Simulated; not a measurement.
# CeO2 (Fm-3m): phonons and vibrational spectra

How does CeO2 (Fm-3m) vibrate, and is this structure a minimum?

Method: DFT PBEsol+U, scalar-relativistic, plane waves, PAW.

**What experiment says.**

For CeO2, cubic fluorite (NIST standard powder, 100 micrometre thin sample, 25 keV beam), “New synchrotron powder diffraction facility for long-duration experiments” (2017, pmc:5294393) gives, by synchrotron X-ray powder diffraction, refinement: lattice constant a (cubic a, average of weekly measurements over 17 weeks) 5.41168 ± 2e-05 Å [Average of repeated refinements on a certified reference powder (certified a = 5.41165 …].

“Probing individual layers in functional oxide multilayers by wavelength-dependent Raman scattering” (2012, arxiv:1205.3334) reports for CeO2, fluorite, by Raman scattering (strain-free reference powder, 300 K): Raman mode (F2g) about 465 cm⁻¹.

## 1. The structure

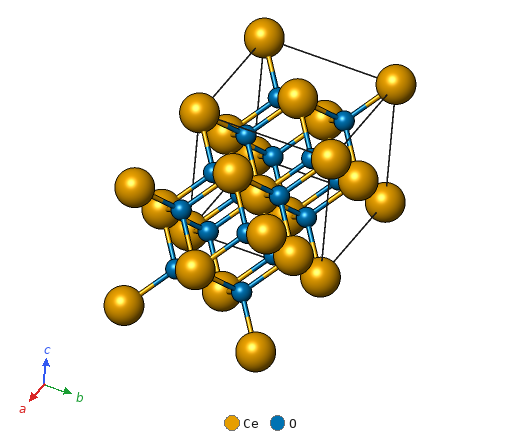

The starting structure, seen from a free direction (cerium orange, oxygen blue). 2×1×1 cells are drawn. This picture shows the conventional cell, with its axes. Some periodic images of atoms are drawn too.

## 2. Relaxation

Harmonic phonons are second derivatives at a point where the forces vanish, and they are wanted at zero stress, so atoms and cell are relaxed first.

input.yaml

```yaml
crystal:
  lattice:
    - [0.0, 2.70365, 2.70365]
    - [2.70365, 0.0, 2.70365]
    - [2.70365, 2.70365, 0.0]
  atoms:
    - { symbol: Ce, position: [0.0, 0.0, 0.0] }
    - { symbol: O, position: [0.25, 0.25, 0.25] }
    - { symbol: O, position: [0.75, 0.75, 0.75] }
kpoints:
  mp_grid: { grid: [8, 8, 8] }
hamiltonian:
  xc: pbesol
  hubbard:
    sites: [{ species: Ce, l: f, u_eff: 5.0 }]
    projectors: ortho-atomic
scf:
  occupations: { method: gaussian, width: 0.02 }
output:
  forces: true
  stress: true
  eigenvalues: true
relax:
  adjacent_minimum: "off"
  f_tol: 0.005
  max_steps: 80
  cell: { stress_tol: 0.05 }
```

Launch:

```sh
> dft run input.yaml --threads 4 --pin off --max-ram 15360MiB --backend cpu --events-out ev --progress --plain --runs-dir out
```

Numbers of over 12 decimals in the logs are rounded to 6 here.

The program printed:

```text
band count auto-derived: 22, from the close of a first SCF at 16 (N_el = 24.0; filled up to band 12; 16 by the electrons, moments and atoms)
Engine: dft, x86_64-unknown-linux-gnu
Pseudopotentials: kind: paw
Pseudopotential: Ce, paw, valence charge 12, recommended cutoff 420 eV (normal), Ce.paw
Pseudopotential: O, paw, valence charge 6, recommended cutoff 420 eV (normal), O.paw
Functional definition: PBEsol
  exchange = pbesol_x
  correlation = pbesol_c
Crystal: 3 atoms, lattice volume = 39.526 Å³
Basis set: ecut = 420 eV, 749 PW (Γ), exchange–correlation on 54×54×54 points (8 copies of the dense FFT grid, shifted against one another)
Bands: 16, of which v1, the nominal top of the filled ones, is band 12 counted from 1 (11 counted from 0)
Symmetry: 48 space group operations
Space group: Fm-3m (ITA 225), of the structure as read, at distance tolerance 3.4e-5 Å
k-points: 29 of 512
Non-local potential: Ce, projectors of the file, l = 0: 3, l = 1: 2, l = 2: 2, l = 3: 3
Non-local potential: O, projectors of the file, l = 0: 2, l = 1: 2, l = 2: 1
PAW form: soft (Blöchl's): semilocal exchange-correlation on the pseudo side does not see the compensation charge
PAW frozen core: Ce, regenerated for the run's functional, and the local potential with it (the file was generated under x = pbe(κ = 0.804, μ = 0.219515), c = pbe(β = 0.066725))
PAW frozen core: O, regenerated for the run's functional, and the local potential with it (the file was generated under x = pbe(κ = 0.804, μ = 0.219515), c = pbe(β = 0.066725))
PAW one-centre angular grid: Ce, 590 points (default); XC on 64 Gauss nodes
PAW one-centre angular grid: O, 110 points (default); XC on 64 Gauss nodes
Initial density: superposition of atomic densities (chi_scale 0.1, normalization cell, long waves kept (reshape's long-wave potential 0.00 eV rms))
Initial wavefunctions: pseudopotential atomic-orbital guess
Functional: x = pbesol(κ = 0.804, μ = 0.123457), c = pbesol(β = 0.046)
SCF iter   1: F=—  HF=-7614.069687 eV  |F-HF|=—  |Δ(HF+E_count)|=         —  Δρ=2.14e-1  dr2=1.05e1  ethr=3.10e-3  ⟨swp⟩=4.8  Hψ=2214  notcnv=0
preconditioner: auto → none  [insulator: Δε(μ)=5.643 eV  Ē_g=15.209 eV  σ=0.020 eV  W_gap=1.00  n_scr=14 (ndim 8)  ℏωp=27.7 eV  f_vac=0.002  D(μ)=0.00/eV (n_scr^D=0)  ε∞_Penn≈4.3]
SCF iter   2: F=—  HF=-7612.648917 eV  |F-HF|=—  |Δ(HF+E_count)|=    1.42e0  Δρ=2.92e-1  dr2=4.06e1  ethr=3.10e-3  ⟨swp⟩=6.1  Hψ=1735  notcnv=0  recentre
SCF iter   3: F=—  HF=-7611.855412 eV  |F-HF|=—  |Δ(HF+E_count)|=   7.94e-1  Δρ=1.49e-1  dr2=5.61e0  ethr=3.10e-3  ⟨swp⟩=5.7  Hψ=1987  notcnv=0
SCF iter   4: F=—  HF=-7610.469477 eV  |F-HF|=—  |Δ(HF+E_count)|=    1.39e0  Δρ=9.38e-2  dr2=1.64e0  ethr=3.10e-3  ⟨swp⟩=4.8  Hψ=1404  notcnv=0  defer=3
SCF iter   5: F=—  HF=-7610.241552 eV  |F-HF|=—  |Δ(HF+E_count)|=   2.28e-1  Δρ=7.75e-2  dr2=2.63e0  ethr=3.10e-3  ⟨swp⟩=6.3  Hψ=1505  notcnv=0  defer=4
SCF iter   6: F=—  HF=-7610.091220 eV  |F-HF|=—  |Δ(HF+E_count)|=   1.50e-1  Δρ=5.43e-2  dr2=1.30e0  ethr=3.10e-3  ⟨swp⟩=2.9  Hψ=790  notcnv=0  defer=2
SCF iter   7: F=—  HF=-7609.963896 eV  |F-HF|=—  |Δ(HF+E_count)|=   1.27e-1  Δρ=1.61e-2  dr2=1.18e-1  ethr=3.10e-3  ⟨swp⟩=4.0  Hψ=836  notcnv=0
SCF iter   8: F=—  HF=-7609.950644 eV  |F-HF|=—  |Δ(HF+E_count)|=   1.33e-2  Δρ=9.89e-3  dr2=4.49e-2  ethr=4.94e-4  ⟨swp⟩=3.6  Hψ=779  notcnv=0  defer=1
SCF iter   9: F=—  HF=-7609.944663 eV  |F-HF|=—  |Δ(HF+E_count)|=   5.98e-3  Δρ=4.02e-3  dr2=7.10e-3  ethr=1.87e-4  ⟨swp⟩=3.6  Hψ=783  notcnv=0  defer=1
SCF iter  10: F=—  HF=-7609.943433 eV  |F-HF|=—  |Δ(HF+E_count)|=   1.23e-3  Δρ=1.26e-3  dr2=6.72e-4  ethr=2.96e-5  ⟨swp⟩=4.5  Hψ=931  notcnv=0  defer=2
SCF iter  11: F=—  HF=-7609.943323 eV  |F-HF|=—  |Δ(HF+E_count)|=   1.10e-4  Δρ=2.42e-4  dr2=2.95e-5  ethr=2.80e-6  ⟨swp⟩=2.7  Hψ=842  notcnv=0  defer=1
SCF iter  12: F=—  HF=-7609.943318 eV  |F-HF|=—  |Δ(HF+E_count)|=   5.00e-6  Δρ=5.97e-5  dr2=1.71e-6  ethr=1.23e-7  ⟨swp⟩=2.3  Hψ=717  notcnv=0  defer=1
SCF iter  13: F=-7609.943318 eV  HF=-7609.943318 eV  |F-HF|=1.97e-8  |Δ(HF+E_count)|=   2.58e-7  Δρ=6.36e-6  dr2=1.99e-8  ethr=4.17e-10  ⟨swp⟩=8.1  Hψ=3432  notcnv=0
SCF 1, on 16 bands, converged in 13 iterations: F = -7609.943318 eV; the run's SCF on all bands comes behind
  greatest PAW one-centre occupation: 0.993 electrons in one spin orbital (limit 2), on the Ce atom at site 0 (counted from 0), in its partial waves of l = 0
Bands: 22, of which v1, the nominal top of the filled ones, is band 12 counted from 1 (11 counted from 0)
Initial density: handed on by an earlier stage of this run
iter 1 solved again at ethr=7.08e-8 eV; its pass at ethr=3.10e-3 eV (dr2=1.70e-5 eV) is discarded
SCF iter   1: F=—  HF=-7609.943318 eV  |F-HF|=—  |Δ(HF+E_count)|=         —  Δρ=6.20e-6  dr2=1.90e-8  ethr=7.08e-8  ⟨swp⟩=3.2  Hψ=4845  notcnv=0
preconditioner: auto → none  [insulator: Δε(μ)=2.384 eV  Ē_g=12.204 eV  σ=0.020 eV  W_gap=1.00  n_scr=14 (ndim 8)  ℏωp=27.7 eV  f_vac=0.033  D(μ)=0.00/eV (n_scr^D=0)  ε∞_Penn≈6.2]
SCF iter   2: F=-7609.943318 eV  HF=-7609.943318 eV  |F-HF|=6.56e-8  |Δ(HF+E_count)|=   8.68e-9  Δρ=1.25e-5  dr2=7.11e-8  ethr=7.92e-11  ⟨swp⟩=7.0  Hψ=3096  notcnv=0
SCF 2 converged in 2 iterations: F = -7609.943318 eV  dr2 = 7.11e-8
relax step   1: F+E_penalty+E_count = -7609.94331781 eV  Δ(F+E_penalty+E_count) = +0.000e0 eV  max|allowed force component| = 1.079e-17 eV/Å  Δτ_max = 0.0000 Å  P = +0.330 GPa  Ω = 39.526 Å³  (15 SCF iters, dr2 threshold 1.00e-7 eV, accepted)
Crystal: 3 atoms, lattice volume = 39.642 Å³
Initial wavefunctions: those handed on with the density
iter 1 solved again at ethr=8.99e-7 eV; its pass at ethr=3.10e-3 eV (dr2=2.16e-4 eV) is discarded
SCF iter   1: F=—  HF=-7609.942917 eV  |F-HF|=—  |Δ(HF+E_count)|=         —  Δρ=7.87e-4  dr2=2.22e-4  ethr=8.99e-7  ⟨swp⟩=1.9  Hψ=3269  notcnv=0
preconditioner: auto → none  [insulator: Δε(μ)=2.362 eV  Ē_g=12.179 eV  σ=0.020 eV  W_gap=1.00  n_scr=14 (ndim 8)  ℏωp=27.7 eV  f_vac=0.035  D(μ)=0.00/eV (n_scr^D=0)  ε∞_Penn≈6.2]
SCF iter   2: F=—  HF=-7609.943028 eV  |F-HF|=—  |Δ(HF+E_count)|=   1.11e-4  Δρ=1.43e-3  dr2=9.54e-4  ethr=8.99e-7  ⟨swp⟩=2.0  Hψ=1182  notcnv=0  recentre
SCF iter   3: F=—  HF=-7609.942884 eV  |F-HF|=—  |Δ(HF+E_count)|=   1.43e-4  Δρ=1.50e-4  dr2=5.48e-6  ethr=8.99e-7  ⟨swp⟩=2.2  Hψ=1077  notcnv=0
SCF iter   4: F=-7609.942884 eV  HF=-7609.942884 eV  |F-HF|=1.84e-8  |Δ(HF+E_count)|=   3.45e-7  Δρ=1.07e-5  dr2=1.86e-8  ethr=1.13e-9  ⟨swp⟩=4.4  Hψ=3277  notcnv=0
SCF 3 converged in 4 iterations: F = -7609.942884 eV  dr2 = 1.86e-8
relax step   2: F+E_penalty+E_count = -7609.94288410 eV  Δ(F+E_penalty+E_count) = +4.337e-4 eV  max|allowed force component| = 1.280e-16 eV/Å  Δτ_max = 0.0000 Å  P = -0.273 GPa  Ω = 39.642 Å³  energy of the carried Pulay correction = -4.535e-4 eV  (4 SCF iters, dr2 threshold 2.72e-7 eV, accepted)
Crystal: 3 atoms, lattice volume = 39.589 Å³
iter 1 solved again at ethr=1.74e-7 eV; its pass at ethr=3.10e-3 eV (dr2=4.19e-5 eV) is discarded
SCF iter   1: F=—  HF=-7609.943141 eV  |F-HF|=—  |Δ(HF+E_count)|=         —  Δρ=3.53e-4  dr2=4.33e-5  ethr=1.74e-7  ⟨swp⟩=2.0  Hψ=3314  notcnv=0
preconditioner: auto → none  [insulator: Δε(μ)=2.383 eV  Ē_g=12.198 eV  σ=0.020 eV  W_gap=1.00  n_scr=14 (ndim 8)  ℏωp=27.7 eV  f_vac=0.033  D(μ)=0.00/eV (n_scr^D=0)  ε∞_Penn≈6.1]
SCF iter   2: F=—  HF=-7609.943162 eV  |F-HF|=—  |Δ(HF+E_count)|=   2.10e-5  Δρ=6.29e-4  dr2=1.85e-4  ethr=1.74e-7  ⟨swp⟩=2.0  Hψ=1165  notcnv=0  recentre
SCF iter   3: F=—  HF=-7609.943135 eV  |F-HF|=—  |Δ(HF+E_count)|=   2.76e-5  Δρ=5.38e-5  dr2=6.58e-7  ethr=1.74e-7  ⟨swp⟩=2.3  Hψ=904  notcnv=0
SCF iter   4: F=-7609.943135 eV  HF=-7609.943135 eV  |F-HF|=3.96e-9  |Δ(HF+E_count)|=   1.03e-7  Δρ=4.36e-6  dr2=4.30e-9  ethr=7.78e-10  ⟨swp⟩=6.4  Hψ=2856  notcnv=0
SCF 4 converged in 4 iterations: F = -7609.943135 eV  dr2 = 4.30e-9
relax step   3: F+E_penalty+E_count = -7609.94313474 eV  Δ(F+E_penalty+E_count) = -2.506e-4 eV  max|allowed force component| = 1.465e-16 eV/Å  Δτ_max = 0.0000 Å  P = -0.001 GPa  Ω = 39.589 Å³  energy of the carried Pulay correction = -2.479e-4 eV  (4 SCF iters, dr2 threshold 1.87e-7 eV, accepted)
Initial wavefunctions: pseudopotential atomic-orbital guess (no wavefunctions were taken with the density)
iter 1 solved again at ethr=6.86e-8 eV; its pass at ethr=3.10e-3 eV (dr2=1.65e-5 eV) is discarded
SCF iter   1: F=—  HF=-7609.943380 eV  |F-HF|=—  |Δ(HF+E_count)|=         —  Δρ=1.44e-5  dr2=1.35e-8  ethr=6.86e-8  ⟨swp⟩=3.3  Hψ=4843  notcnv=0
preconditioner: auto → none  [insulator: Δε(μ)=2.378 eV  Ē_g=12.195 eV  σ=0.020 eV  W_gap=1.00  n_scr=14 (ndim 8)  ℏωp=27.7 eV  f_vac=0.033  D(μ)=0.00/eV (n_scr^D=0)  ε∞_Penn≈6.2]
SCF iter   2: F=—  HF=-7609.943383 eV  |F-HF|=—  |Δ(HF+E_count)|=   2.97e-6  Δρ=8.25e-6  dr2=1.43e-8  ethr=5.61e-11  ⟨swp⟩=3.0  Hψ=1101  notcnv=0
SCF iter   3: F=—  HF=-7609.943383 eV  |F-HF|=—  |Δ(HF+E_count)|=   1.35e-8  Δρ=1.23e-5  dr2=6.44e-8  ethr=5.61e-11  ⟨swp⟩=2.0  Hψ=917  notcnv=0  recentre
SCF iter   4: F=—  HF=-7609.943383 eV  |F-HF|=—  |Δ(HF+E_count)|=   8.89e-9  Δρ=1.17e-6  dr2=2.30e-10  ethr=5.61e-11  ⟨swp⟩=2.2  Hψ=893  notcnv=0
SCF iter   5: F=-7609.943383 eV  HF=-7609.943383 eV  |F-HF|=1.82e-12  |Δ(HF+E_count)|=  1.67e-10  Δρ=2.61e-7  dr2=1.24e-11  ethr=1.00e-12  ⟨swp⟩=4.8  Hψ=2853  notcnv=0
SCF 5 converged in 5 iterations: F = -7609.943383 eV  dr2 = 1.24e-11
relax step   4: F+E_penalty+E_count = -7609.94338257 eV  Δ(F+E_penalty+E_count) = -2.478e-4 eV  max|allowed force component| = 1.557e-16 eV/Å  Δτ_max = 0.0000 Å  P = +0.010 GPa  Ω = 39.589 Å³  stress off target by 1.04e-2 GPa  SCF on the basis re-selected at this cell (its energy is not comparable with the rows above)  (5 SCF iters)
basis re-selected at this cell: Δ(F+E_penalty+E_count) = -2.478e-4 eV, ΔP = +0.011 GPa vs the last step (what re-selecting the basis moved, of the pressure what is left beyond the Pulay correction that the steps carried, after the strain that the cell walked since its last selection, with what the two solves' SCF thresholds leave and, on support functions, any second-order correction that the steps lacked; it is no m [...]
SCF converged after 5 iterations
Free energy (F): -7609.943383 eV
Harris-Foulkes:  -7609.943383 eV  (|F-HF|=1.82e-12)
Internal energy: -7609.943383 eV  (E = F + TS)
E sigma→0 (E₀):  -7609.943383 eV
Fermi energy:    12.596219 eV
--- Per-component energies (eV) ---
  E_band       = 26.875184
  E_kinetic    = 745.981151
  E_local      = -912.094374  (includes V_loc(G=0)·N_el)
  E_nonlocal   = 20.480591
  E_hartree    = 323.564335
  E_xc         = -379.847268
  E_vxc        = -449.868343  (∫ρ·V_xc dr)
  E_hubbard    = 1.689037  (on-site DFT+U / exact-exchange correction)
  E_vhub       = 1.548840  (the Hubbard potential's part of the band-sum identity)
  E_paw        = -5680.326168  (= ΣΔE_a)
  E_vpaw       = -26.306198  (= ΣTr[D̂ρ^β])
  E_aug_tail   = 0.004875  (compensation charges beyond the density's cutoff)
  E_ewald      = -1729.692434
  E_core_change = 0.296871  (= ΣΔE_core)
  E_smearing   = -0.000000  (= −TS)
  E_closure    = 0.000000  (closes the sum)
  Σ components = -7609.943383   (vs F -7609.943383, Δ=0.00e0)
--- Forces (eV/Å), atoms counted from 1 ---
  atom   1  Ce    -0.00000000    -0.00000000    -0.00000000
  atom   2  O      0.00000000     0.00000000     0.00000000
  atom   3  O     -0.00000000    -0.00000000    -0.00000000
  max |Σ_I F_I| component: 2.78e-17 eV/Å
--- Stress (GPa, compression-positive) ---
        0.010408       0.000000       0.000000
        0.000000       0.010408       0.000000
       -0.000000       0.000000       0.010408
  P = ⅓ Tr σ = 0.0104 GPa (0.104 kbar)
--- Band table (eV; the first three rows and the last of 29) ---
  k-point 0: bands = [... 8 lower, 7.2874, 10.9342, 10.9342, 10.9342, 13.8765, 14.2107, 14.2107, 14.2107, ... 6 higher]
  k-point 1: bands = [... 8 lower, 7.6997, 10.7479, 10.8335, 10.8335, 13.8948, 14.1918, 14.1918, 14.2118, ... 6 higher]
  k-point 2: bands = [... 8 lower, 8.6767, 10.4001, 10.6612, 10.6612, 13.9450, 14.1273, 14.1273, 14.2146, ... 6 higher]
  k-point 28: bands = [... 8 lower, 10.2553, 10.2553, 10.6084, 10.7376, 13.8800, 14.0232, 14.0232, 14.2343, ... 6 higher]
Occupation matrices written to <dir>
--- Relaxed structure (3 steps of the walk, 3 accepted, 1 SCFs on fresh bases) ---
  F+E_penalty+E_count = -7609.94338257 eV   max|allowed force component| = 1.557e-16 eV/Å   (the final SCF, on the basis selected at the relaxed cell)
  cell:  # Å, volume = 39.5892 Å³
    - [0, 2.705093, 2.705093]
    - [2.705093, 0, 2.705093]
    - [2.705093, 2.705093, 0]
  atoms:
    - { symbol: Ce, position: [0, 0, 0] }
    - { symbol: O, position: [0.250000, 0.250000, 0.250000] }
    - { symbol: O, position: [0.750000, 0.750000, 0.750000] }
```

Run time: 2.3 s. Hardware: 4 threads of Intel Xeon Platinum 8375C at 2.90GHz (Ice Lake), shared host; peak memory 0.43 GiB.

Little changed from the start: no atom moved by 0.005 Å and no cell edge by 0.1 %.

This step gave:

```
pressure           : 0.01041 GPa
gap on the k-mesh  : 2.378 eV
volume per atom    : 13.20 Å³
direct gap on mesh : 2.542 eV
```

In this step the volume went from 13.18 to 13.20 Å³/atom.

## 3. Bringing the structure to rest

The relaxation is repeated from its end on the same settings, as a check that it has come to rest.

Changes to input.yaml since step 2:

```diff
@@ -2,5 +2,5 @@
   lattice:
-    - [0.0, 2.70365, 2.70365]
-    - [2.70365, 0.0, 2.70365]
-    - [2.70365, 2.70365, 0.0]
+    - [0.0, 2.7050933668, 2.7050933668]
+    - [2.7050933668, 0.0, 2.7050933668]
+    - [2.7050933668, 2.7050933668, 0.0]
   atoms:
```

The program printed:

```text
[...]
Crystal: 3 atoms, lattice volume = 39.589 Å³
Basis set: ecut = 420 eV, 749 PW (Γ), exchange–correlation on 54×54×54 points (8 copies of the dense FFT grid, shifted against one another)
Bands: 16, of which v1, the nominal top of the filled ones, is band 12 counted from 1 (11 counted from 0)
Symmetry: 48 space group operations
[...]
k-points: 29 of 512
[...]
Occupation matrices written to <dir>
--- Relaxed structure (1 steps of the walk, 1 accepted, 1 SCFs on fresh bases) ---
[...]
cell:  # Å, volume = 39.5892 Å³
    - [0.0, 2.7050933668, 2.7050933668]
    - [2.7050933668, 0.0, 2.7050933668]
    - [2.7050933668, 2.7050933668, 0.0]
  atoms:
    - { symbol: Ce, position: [0.0, 0.0, 0.0] }
    - { symbol: O, position: [0.250000, 0.250000, 0.250000] }
    - { symbol: O, position: [0.750000, 0.750000, 0.750000] }
[key lines of the parts left out:]
SCF converged after 4 iterations
Free energy (F): -7609.943383 eV
Fermi energy:    12.596222 eV
P = ⅓ Tr σ = 0.0104 GPa (0.104 kbar)
```

Wall time 1.6 s (4 threads); peak memory 0.42 GiB; 4.8 s of CPU time.

Little changed from the start: no atom moved by 0.005 Å and no cell edge by 0.1 %.

In this step the volume went from 13.20 to 13.20 Å³/atom.

## 4. Relaxing to small forces for the phonons

Phonons need a cell at rest on their own settings, so the relaxation is repeated with tight tolerances on forces and stress, using the mesh and the filling of the phonon run that follows.

Changes to input.yaml since step 3:

```diff
@@ -17,3 +17,3 @@
 scf:
-  occupations: { method: gaussian, width: 0.02 }
+  occupations: { method: fixed }
 output:
@@ -24,4 +24,4 @@
   adjacent_minimum: "off"
-  f_tol: 0.005
-  max_steps: 80
-  cell: { stress_tol: 0.05 }
+  f_tol: 0.001
+  max_steps: 60
+  cell: { stress_tol: 0.01 }
```

The program printed:

```text
[...]
Crystal: 3 atoms, lattice volume = 39.589 Å³
Basis set: ecut = 420 eV, 749 PW (Γ), exchange–correlation on 54×54×54 points (8 copies of the dense FFT grid, shifted against one another)
Bands: 16, of which v1, the nominal top of the filled ones, is band 12 counted from 1 (11 counted from 0)
Symmetry: 48 space group operations
[...]
k-points: 29 of 512
[...]
Occupation matrices written to <dir>
--- Relaxed structure (2 steps of the walk, 2 accepted, 2 SCFs on fresh bases) ---
[...]
cell:  # Å, volume = 39.5929 Å³
    - [0, 2.705177, 2.705177]
    - [2.705177, 0, 2.705177]
    - [2.705177, 2.705177, 0]
  atoms:
    - { symbol: Ce, position: [0, 0, 0] }
    - { symbol: O, position: [0.25, 0.25, 0.25] }
    - { symbol: O, position: [0.750000, 0.750000, 0.750000] }
[key lines of the parts left out:]
SCF converged after 5 iterations
Free energy (F): -7609.943368 eV
Fermi energy:    11.405520 eV
P = ⅓ Tr σ = -0.0081 GPa (-0.081 kbar)
```

Wall time 2 s (4 threads); peak memory 0.42 GiB; 6.5 s of CPU time.

Little changed from the start: no atom moved by 0.005 Å and no cell edge by 0.1 %.

Numbers from this step:

* pressure: -0.008074 GPa
* direct gap on mesh: 2.541 eV

The forces vanish by symmetry and the pressure is -0.008 GPa, within the tolerances set. The cell now holds 13.20 Å³/atom.

(Part 1 of 2 ends here.)

[Logs are printed without paths, hosts, clocks, repeated set-up lines and the standing remarks that a program may print on its own settings, such as how far it seeks lower states.]

[Hosts, paths, dates, database ids (printed as entryN), source tags and the programs' standing remarks are cut or masked in the printed files.]
